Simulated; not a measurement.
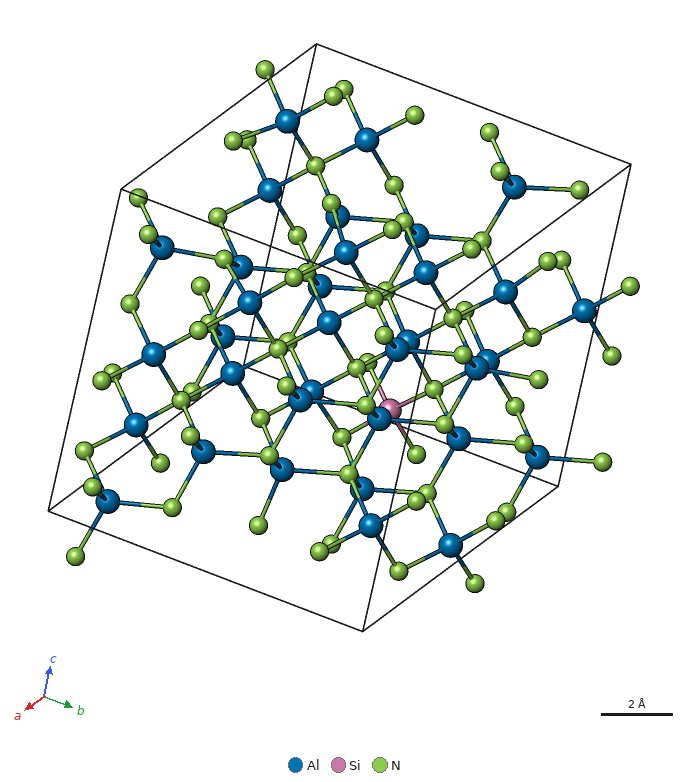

Fig. 1: The structure as given in the input (ball-and-stick view of the cell of the calculation, seen at an oblique angle; bonded neighbours outside the cell are drawn too). An atom can appear more than once, as a periodic image.

Al₃₀SiN₃₂ (charge −1): geometry relaxation (part 1 of 3)

The run: geometry relaxation of Al₃₀SiN₃₂ (defect cell, 63 atoms in the cell, total charge −1). Method and program: DFT PBE, scalar-relativistic, plane waves, PAW, spin-polarised.

The structure derives from an entry of the Crystallography Open Database.

The input:
```yaml
crystal:
  lattice:
    - [6.2604911354, 5.4217443634, -5.0179604231]
    - [-6.2604911354, -5.4217443634, -5.0179604231]
    - [-6.2604911354, 5.4217443634, 5.0179604231]
  atoms:
    - { symbol: Al, position: [0.9184412908, 0.3763707789, 0.2883599493] }
    - { symbol: Al, position: [0.6660429359, 0.0007844087, 0.6673975185] }
    - { symbol: Al, position: [0.9184492341, 0.1296728951, 0.0416691955] }
    - { symbol: Al, position: [0.1658494549, 0.2499752182, 0.4154684956] }
    - { symbol: Al, position: [0.6673113522, 0.7498444335, 0.4170620055] }
    - { symbol: Al, position: [0.417352288, 0.3750408569, 0.7918632642] }
    - { symbol: Al, position: [0.9168988034, 0.8752215199, 0.7915065392] }
    - { symbol: Al, position: [0.1662186857, -0.0007130032, 0.1654468254] }
    - { symbol: Al, position: [0.6660411234, 0.498242585, 0.1648224] }
    - { symbol: Al, position: [0.4173234904, 0.1250781758, 0.5418964402] }
    - { symbol: Al, position: [0.9168891013, 0.6249812028, 0.5412620143] }
    - { symbol: Al, position: [0.1769146479, 0.7580072066, 0.9185001997] }
    - { symbol: Al, position: [0.4197154379, 0.8772147325, 0.2912881805] }
    - { symbol: Al, position: [0.1662108884, 0.5003593714, 0.6665205338] }
    - { symbol: Al, position: [0.4197169751, 0.6280218269, 0.0420938571] }
    - { symbol: Al, position: [0.8324558132, 0.3724470427, 0.7108569069] }
    - { symbol: Si, position: [0.081904866, 0.4964944924, 0.0850030647] }
    - { symbol: Al, position: [0.8332039916, 0.1257393464, 0.4580826404] }
    - { symbol: Al, position: [0.0811360726, 0.2498174984, 0.8317230401] }
    - { symbol: Al, position: [0.3314686085, 0.3743009146, 0.2090212024] }
    - { symbol: Al, position: [0.8332037426, 0.8747102965, 0.2070582518] }
    - { symbol: Al, position: [0.5830810248, 0.4989812327, 0.5836961283] }
    - { symbol: Al, position: [0.0840268371, 0.0004846418, 0.5831380081] }
    - { symbol: Al, position: [0.3353177754, 0.1260469694, 0.9578167702] }
    - { symbol: Al, position: [0.8324293276, 0.6211806192, 0.959606454] }
    - { symbol: Al, position: [0.5840211547, 0.2506685229, 0.3338711974] }
    - { symbol: Al, position: [0.0811303687, 0.7490020484, 0.3309069145] }
    - { symbol: Al, position: [0.3352983935, 0.8770697418, 0.7088544914] }
    - { symbol: Al, position: [0.5846708835, 0.0027824743, 0.0814757602] }
    - { symbol: Al, position: [0.3314630476, 0.6220324148, 0.4567571296] }
    - { symbol: Al, position: [0.5840188405, 0.7497339072, 0.8329482654] }
    - { symbol: "N", position: [0.9874404761, 0.5587927203, 0.9282438088] }
    - { symbol: "N", position: [0.2217989108, 0.6783082077, 0.2810832729] }
    - { symbol: "N", position: [0.9773071193, 0.3100801637, 0.6667121719] }
    - { symbol: "N", position: [0.2217985066, 0.4403090752, 0.0430826411] }
    - { symbol: "N", position: [0.4755461908, 0.5587977424, 0.4163417822] }
    - { symbol: "N", position: [0.9755670842, 0.0591860323, 0.4159751069] }
    - { symbol: "N", position: [0.7278581583, 0.6839594026, 0.7910666569] }
    - { symbol: "N", position: [0.2244123703, 0.1852034599, 0.7917479231] }
    - { symbol: "N", position: [0.474484821, 0.3104059976, 0.1672491279] }
    - { symbol: "N", position: [0.9773191509, 0.8101986217, 0.1668252251] }
    - { symbol: "N", position: [0.7278531021, 0.4363771692, 0.5434932858] }
    - { symbol: "N", position: [0.2244091495, 0.9322527696, 0.5388015891] }
    - { symbol: "N", position: [0.4519871964, 0.0360441435, 0.9155188345], spin: 0.75 }
    - { symbol: "N", position: [0.7281073974, 0.186615218, 0.2911873541] }
    - { symbol: "N", position: [0.4744791736, 0.8068198986, 0.66366965] }
    - { symbol: "N", position: [0.7281110232, 0.9365107548, 0.0410849248] }
    - { symbol: "N", position: [0.6389112834, 0.1764669697, 0.6854129114], spin: 0.75 }
    - { symbol: "N", position: [0.9308194098, 0.3280489596, 0.1023582587], spin: 0.75 }
    - { symbol: "N", position: [0.6429129875, 0.932603229, 0.4571681377] }
    - { symbol: "N", position: [0.8930760578, 0.0595204629, 0.8330318467] }
    - { symbol: "N", position: [0.1436196624, 0.1825956139, 0.2082010197] }
    - { symbol: "N", position: [0.6429124928, 0.6853469902, 0.2099123752] }
    - { symbol: "N", position: [0.3907603154, 0.3085207206, 0.5818364792] }
    - { symbol: "N", position: [0.8933468586, 0.8098268054, 0.5831144635] }
    - { symbol: "N", position: [0.1395764621, 0.9332122571, 0.9577987803] }
    - { symbol: "N", position: [0.6389155481, 0.453084953, 0.9620309251], spin: 0.75 }
    - { symbol: "N", position: [0.3911787855, 0.0578612148, 0.330074665] }
    - { symbol: "N", position: [0.8930717193, 0.5596364695, 0.3331450159] }
    - { symbol: "N", position: [0.1395585592, 0.6813576181, 0.7059497786] }
    - { symbol: "N", position: [0.3974463848, 0.8106778051, 0.0863636529] }
    - { symbol: "N", position: [0.143611005, 0.43500733, 0.4606119361] }
    - { symbol: "N", position: [0.391163885, 0.5606971767, 0.832904484] }
  host:
    lattice:
      - [3.1302455677, 0.0, 0.0]
      - [-1.5651227838, 2.7108721817, 0.0]
      - [0.0, 0.0, 5.0179604231]
    atoms:
      - { symbol: Al, position: [0.3333333333, 0.6666666667, -0.0007713538] }
      - { symbol: Al, position: [0.6666666667, 0.3333333333, 0.4992286462] }
      - { symbol: "N", position: [0.3333333333, 0.6666666667, 0.3807713538] }
      - { symbol: "N", position: [0.6666666667, 0.3333333333, 0.8807713538] }
total_charge: -1
basis:
  ecutwfc: 420
  xc_grid: 2
kpoints:
  mp_grid: { grid: [2, 2, 2], shift: [0.5, 0.5, 0.5] }
hamiltonian:
  xc: pbe
scf:
  occupations: { method: gaussian, width: 0.01 }
output:
  forces: true
  stress: false
  eigenvalues: true
  populations: true
  charged_corrections:
    defect_position: [0.66705234, 0.25038568, 0.91666667]
    epsilon: [[8.2948, 0.0, 0.0], [0.0, 8.2948, 0.0], [0.0, 0.0, 9.8375]]
  write_density: true
  write_potential: true
  elf: true
  volumetric_format: npy
magnetization:
  spin_polarized: true
relax:
  adjacent_minimum: "off"
  f_tol: 0.025
  max_steps: 60
```

Run on 8 threads of Intel Xeon @ 2.50GHz (Skylake/Cascade Lake), 189 GiB of memory available, shared host.

Launched with:
```bash
dft run input.yaml --threads 8 --pin off --max-ram 22528MiB --backend cpu --events-out ev --progress --plain --runs-dir out
```

Log:
```
Engine: dft, x86_64-unknown-linux-gnu
Pseudopotentials: kind: paw
Pseudopotential: Al, paw, valence charge 3, recommended cutoff 420 eV (normal), Al.paw
Pseudopotential: Si, paw, valence charge 4, recommended cutoff 420 eV (normal), Si.paw
Pseudopotential: N, paw, valence charge 5, recommended cutoff 420 eV (normal), N.paw
Functional definition: PBE
  parameter kappa = 0.804
  parameter beta = 0.06672455060314922
  exchange = pbe_x(kappa = kappa, mu = beta*pi^2/3)
  correlation = pbe_c(beta = beta)
Crystal: 63 atoms, lattice volume = 681.294 Å³
Basis set: ecut = 420 eV, 13335 PW (Γ), exchange–correlation on 144×144×144 points (8 copies of the dense FFT grid, shifted against one another)
Bands: 192, of which v1, the nominal top of the filled ones, is band 128 counted from 1 (127 counted from 0)
Symmetry: 1 space group operations
Space group: P1 (ITA 1), of the structure as read, at distance tolerance 8.8e-5 Å
Magnetic group: BNS 1.1 (UNI 1), of the structure as read, at distance tolerance 8.8e-5 Å
k-points: 4 of 8 (time reversal used)
Non-local potential: Al, projectors of the file, l = 0: 2, l = 1: 2, l = 2: 1
Non-local potential: Si, projectors of the file, l = 0: 2, l = 1: 2, l = 2: 2
Non-local potential: N, projectors of the file, l = 0: 2, l = 1: 2, l = 2: 1
PAW form: soft (Blöchl's): semilocal exchange-correlation on the pseudo side does not see the compensation charge
PAW one-centre angular grid: Al, 110 points (default); XC on 64 Gauss nodes
PAW one-centre angular grid: Si, 110 points (default); XC on 64 Gauss nodes
PAW one-centre angular grid: N, 110 points (default); XC on 64 Gauss nodes
Initial density: superposition of atomic densities (chi_scale 0.1, normalization cell, long waves kept (reshape's long-wave potential 0.09 eV rms))
Starting moments: Σ|m| = 3 μB on 4 of 63 sites
Initial wavefunctions: pseudopotential atomic-orbital guess
Functional: x = pbe(κ = 0.804, μ = 0.2195149727645171), c = pbe(β = 0.06672455060314922)
SCF iter   1: F=—  HF=-29162.239655 eV  |F-HF|=—  |Δ(HF+E_count)|=         —  Δρ=6.86e-2 (↑6.34e-2 ↓6.86e-2)  dr2=1.44e2  dr2_m=5.58e-1  M=1.000 μB ∫|m|=1.376 μB  β_m=0.30  ethr=3.10e-3  ⟨swp⟩=6.0  Hψ=6430  notcnv=0  defer=274
preconditioner: auto → Resta (q_TF=auto, 2.316 Å⁻¹)  ε∞=3.6  [insulator: Δε(μ)=0.023 eV  Ē_g=14.053 eV  σ=0.010 eV  W_gap=0.90  n_scr=148 (ndim 8)  ℏωp=22.7 eV  f_vac=0.000  D(μ)=8.58/eV (n_scr^D=42)  ε∞_Penn≈3.6]
spin=Collinear: Resta preconditioning applied to the charge; magnetization (m = ρ↑ − ρ↓) channel mixes plain (no charge-response kernel on spin).
SCF iter   2: F=—  HF=-29129.905202 eV  |F-HF|=—  |Δ(HF+E_count)|=    3.23e1  Δρ=3.53e-2 (↑3.04e-2 ↓3.53e-2)  dr2=3.50e1  dr2_m=4.56e-1  M=1.000 μB ∫|m|=1.356 μB  β_m=0.30  ethr=3.10e-3  ⟨swp⟩=2.9  Hψ=2882  notcnv=0  defer=450
SCF iter   3: F=—  HF=-29122.174456 eV  |F-HF|=—  |Δ(HF+E_count)|=    7.73e0  Δρ=2.14e-2 (↑1.81e-2 ↓2.14e-2)  dr2=7.10e0  dr2_m=3.00e-1  M=1.000 μB ∫|m|=1.317 μB  β_m=0.30  ethr=3.10e-3  ⟨swp⟩=3.5  Hψ=2686  notcnv=0  defer=448
SCF iter   4: F=—  HF=-29121.487018 eV  |F-HF|=—  |Δ(HF+E_count)|=   6.87e-1  Δρ=1.66e-2 (↑1.36e-2 ↓1.66e-2)  dr2=3.83e0  dr2_m=2.30e-1  M=1.000 μB ∫|m|=1.257 μB  β_m=0.30  ethr=2.78e-3  ⟨swp⟩=2.0  Hψ=1719  notcnv=0  defer=449
SCF iter   5: F=—  HF=-29121.467451 eV  |F-HF|=—  |Δ(HF+E_count)|=   1.96e-2  Δρ=1.44e-2 (↑9.79e-3 ↓1.44e-2)  dr2=3.07e0  dr2_m=1.97e-1  M=1.000 μB ∫|m|=1.233 μB  β_m=0.30  ethr=1.50e-3  ⟨swp⟩=2.1  Hψ=1520  notcnv=0  defer=452
SCF iter   6: F=—  HF=-29121.803833 eV  |F-HF|=—  |Δ(HF+E_count)|=   3.36e-1  Δρ=1.59e-2 (↑4.83e-3 ↓1.59e-2)  dr2=4.43e0  dr2_m=2.74e-1  M=1.000 μB ∫|m|=1.222 μB  β_m=0.30  ethr=1.20e-3  ⟨swp⟩=2.6  Hψ=1899  notcnv=0  defer=453
SCF iter   7: F=—  HF=-29121.345525 eV  |F-HF|=—  |Δ(HF+E_count)|=   4.58e-1  Δρ=6.67e-3 (↑2.64e-3 ↓6.67e-3)  dr2=8.26e-1  dr2_m=5.30e-2  M=1.000 μB ∫|m|=1.168 μB  β_m=0.30  ethr=1.20e-3  ⟨swp⟩=2.1  Hψ=1838  notcnv=0  defer=456
SCF iter   8: F=—  HF=-29121.289277 eV  |F-HF|=—  |Δ(HF+E_count)|=   5.62e-2  Δρ=3.17e-3 (↑1.91e-3 ↓3.17e-3)  dr2=1.09e-1  dr2_m=2.77e-2  M=1.000 μB ∫|m|=1.129 μB  β_m=0.30  ethr=3.24e-4  ⟨swp⟩=2.0  Hψ=1279  notcnv=0  defer=456
Mixer restart at iter 8: flushing history
spin-set hold released at iteration 8 (site moments contracting): the magnetisation degrees of freedom join the quasi-Newton model from the next iteration; the mixer history was flushed
SCF iter   9: F=—  HF=-29121.319846 eV  |F-HF|=—  |Δ(HF+E_count)|=   3.06e-2  Δρ=7.79e-3 (↑1.58e-3 ↓7.79e-3)  dr2=7.11e-1  dr2_m=1.03e-1  M=1.000 μB ∫|m|=1.143 μB  β_m=0.12  ethr=4.26e-5  ⟨swp⟩=2.9  Hψ=1923  notcnv=0  defer=456  recentre
SCF iter  10: F=—  HF=-29121.294069 eV  |F-HF|=—  |Δ(HF+E_count)|=   2.58e-2  Δρ=2.63e-3 (↑1.68e-3 ↓2.63e-3)  dr2=7.80e-2  dr2_m=1.97e-2  M=1.000 μB ∫|m|=1.122 μB  β_m=0.03  ethr=4.26e-5  ⟨swp⟩=2.1  Hψ=1908  notcnv=0  defer=456
SCF iter  11: F=—  HF=-29121.295945 eV  |F-HF|=—  |Δ(HF+E_count)|=   1.88e-3  Δρ=2.61e-3 (↑1.52e-3 ↓2.61e-3)  dr2=3.13e-2  dr2_m=2.26e-2  M=1.000 μB ∫|m|=1.118 μB  β_m=0.04  ethr=3.06e-5  ⟨swp⟩=1.0  Hψ=1080  notcnv=0  defer=456
SCF iter  12: F=—  HF=-29121.303663 eV  |F-HF|=—  |Δ(HF+E_count)|=   7.72e-3  Δρ=1.75e-3 (↑1.17e-3 ↓1.75e-3)  dr2=1.44e-2  dr2_m=1.11e-2  M=1.000 μB ∫|m|=1.108 μB  β_m=0.27  ethr=1.23e-5  ⟨swp⟩=2.4  Hψ=1923  notcnv=0  defer=456
SCF iter  13: F=—  HF=-29121.314681 eV  |F-HF|=—  |Δ(HF+E_count)|=   1.10e-2  Δρ=9.47e-4 (↑5.11e-4 ↓9.47e-4)  dr2=1.54e-2  dr2_m=1.06e-3  M=1.000 μB ∫|m|=1.087 μB  β_m=0.41  ethr=5.66e-6  ⟨swp⟩=2.4  Hψ=2427  notcnv=0  defer=456
SCF iter  14: F=—  HF=-29121.314462 eV  |F-HF|=—  |Δ(HF+E_count)|=   2.19e-4  Δρ=1.06e-3 (↑1.15e-4 ↓1.06e-3)  dr2=1.41e-2  dr2_m=1.97e-3  M=1.000 μB ∫|m|=1.085 μB  β_m=0.62  ethr=5.66e-6  ⟨swp⟩=2.0  Hψ=1868  notcnv=0  defer=456
SCF iter  15: F=—  HF=-29121.314323 eV  |F-HF|=—  |Δ(HF+E_count)|=   1.40e-4  Δρ=6.16e-4 (↑5.06e-5 ↓6.16e-4)  dr2=4.93e-3  dr2_m=6.35e-4  M=1.000 μB ∫|m|=1.084 μB  β_m=0.81  ethr=5.54e-6  ⟨swp⟩=1.0  Hψ=1080  notcnv=0  defer=456
SCF iter  16: F=—  HF=-29121.314243 eV  |F-HF|=—  |Δ(HF+E_count)|=   7.93e-5  Δρ=2.98e-4 (↑1.64e-5 ↓2.98e-4)  dr2=1.15e-3  dr2_m=1.36e-4  M=1.000 μB ∫|m|=1.083 μB  β_m=0.69  ethr=1.93e-6  ⟨swp⟩=1.1  Hψ=1167  notcnv=0  defer=456
SCF iter  17: F=—  HF=-29121.314174 eV  |F-HF|=—  |Δ(HF+E_count)|=   6.95e-5  Δρ=2.13e-4 (↑2.20e-5 ↓2.13e-4)  dr2=6.36e-4  dr2_m=6.52e-5  M=1.000 μB ∫|m|=1.083 μB  β_m=0.70  ethr=4.53e-7  ⟨swp⟩=2.0  Hψ=1486  notcnv=0  defer=456
SCF iter  18: F=—  HF=-29121.314161 eV  |F-HF|=—  |Δ(HF+E_count)|=   1.26e-5  Δρ=2.61e-5 (↑1.18e-5 ↓2.61e-5)  dr2=8.86e-6  dr2_m=1.20e-6  M=1.000 μB ∫|m|=1.083 μB  β_m=0.71  ethr=6.13e-9  ⟨swp⟩=24.1  Hψ=15711  notcnv=0
SCF iter  19: F=—  HF=-29121.314161 eV  |F-HF|=—  |Δ(HF+E_count)|=   1.37e-7  Δρ=1.52e-5 (↑4.58e-6 ↓1.52e-5)  dr2=3.22e-6  dr2_m=3.95e-7  M=1.000 μB ∫|m|=1.083 μB  β_m=0.68  ethr=3.47e-9  ⟨swp⟩=9.8  Hψ=9722  notcnv=0
SCF iter  20: F=-29121.314161 eV  HF=-29121.314161 eV  |F-HF|=9.17e-10  |Δ(HF+E_count)|=   2.19e-8  Δρ=2.03e-6 (↑1.64e-6 ↓2.03e-6)  dr2=4.87e-8  dr2_m=1.19e-8  M=1.000 μB ∫|m|=1.083 μB  ethr=1.26e-9  ⟨swp⟩=8.5  Hψ=8234  notcnv=0
SCF 1 converged in 20 iterations: F = -29121.314161 eV  dr2 = 4.87e-8
  greatest PAW one-centre occupation: 0.800 electrons in one spin orbital (limit 2), on the N atom at site 47 (counted from 0), in its partial waves of l = 0
relax step   1: F+E_penalty+E_count = -29121.31416129 eV  Δ(F+E_penalty+E_count) = +0.000e0 eV  max|allowed force component| = 1.729e-3 eV/Å  Δτ_max = 0.0000 Å  (20 SCF iters, dr2 threshold 1.56e-5 eV, accepted)
Initial density: handed on by an earlier stage of this run
Starting moments: Σ|m| = 3 μB on 4 of 63 sites; this step starts from the density that it was given
Initial wavefunctions: those handed on with the density
iter 1 solved again at ethr=1.92e-11 eV; its pass at ethr=3.10e-3 eV (dr2=4.89e-8 eV) is discarded
SCF iter   1: F=—  HF=-29121.314161 eV  |F-HF|=—  |Δ(HF+E_count)|=         —  Δρ=2.03e-6 (↑1.64e-6 ↓2.03e-6)  dr2=4.87e-8  dr2_m=1.19e-8  M=1.000 μB ∫|m|=1.083 μB  β_m=0.30  ethr=1.92e-11  ⟨swp⟩=1.0  Hψ=3600  notcnv=0
preconditioner: auto → Resta (q_TF=auto, 2.316 Å⁻¹)  ε∞=4.1  [insulator: Δε(μ)=0.024 eV  Ē_g=12.994 eV  σ=0.010 eV  W_gap=0.91  n_scr=148 (ndim 8)  ℏωp=22.7 eV  f_vac=0.000  D(μ)=9.00/eV (n_scr^D=46)  ε∞_Penn≈4.1]
spin=Collinear: Resta preconditioning applied to the charge; magnetization (m = ρ↑ − ρ↓) channel mixes plain (no charge-response kernel on spin).
SCF iter   2: F=—  HF=-29121.314161 eV  |F-HF|=—  |Δ(HF+E_count)|=   1.32e-8  Δρ=4.74e-6 (↑1.24e-6 ↓4.74e-6)  dr2=3.06e-7  dr2_m=3.78e-8  M=1.000 μB ∫|m|=1.083 μB  β_m=0.30  ethr=1.91e-11  ⟨swp⟩=6.9  Hψ=6561  notcnv=0
SCF iter   3: F=—  HF=-29121.314161 eV  |F-HF|=—  |Δ(HF+E_count)|=   7.69e-9  Δρ=6.74e-6 (↑1.22e-6 ↓6.74e-6)  dr2=6.07e-7  dr2_m=6.77e-8  M=1.000 μB ∫|m|=1.083 μB  β_m=0.21  ethr=1.91e-11  ⟨swp⟩=2.0  Hψ=1869  notcnv=0
iter 4 did not close the SCF: its close was put off for a magnetic moment that had not settled (scf_convergence_deferred on its scf_iter line)
SCF iter   4: F=-29121.314161 eV  HF=-29121.314161 eV  |F-HF|=3.60e-10  |Δ(HF+E_count)|=  3.02e-10  Δρ=7.11e-7 (↑4.95e-7 ↓7.11e-7)  dr2=6.44e-9  dr2_m=1.49e-9  M=1.000 μB ∫|m|=1.083 μB  β_m=0.23  ethr=1.91e-11  ⟨swp⟩=5.1  Hψ=7583  notcnv=0
SCF iter   5: F=-29121.314161 eV  HF=-29121.314161 eV  |F-HF|=1.32e-9  |Δ(HF+E_count)|=   3.05e-9  Δρ=3.54e-7 (↑2.62e-7 ↓3.54e-7)  dr2=2.18e-9  dr2_m=1.28e-10  M=1.000 μB ∫|m|=1.083 μB  ethr=2.52e-12  ⟨swp⟩=4.6  Hψ=6605  notcnv=0
SCF 2 converged in 5 iterations: F = -29121.314161 eV  dr2 = 2.18e-9
relax step   2: F+E_penalty+E_count = -29121.31416131 eV  Δ(F+E_penalty+E_count) = -2.388e-8 eV  max|allowed force component| = 1.599e-3 eV/Å  Δτ_max = 0.0000 Å  (5 SCF iters, accepted)
```
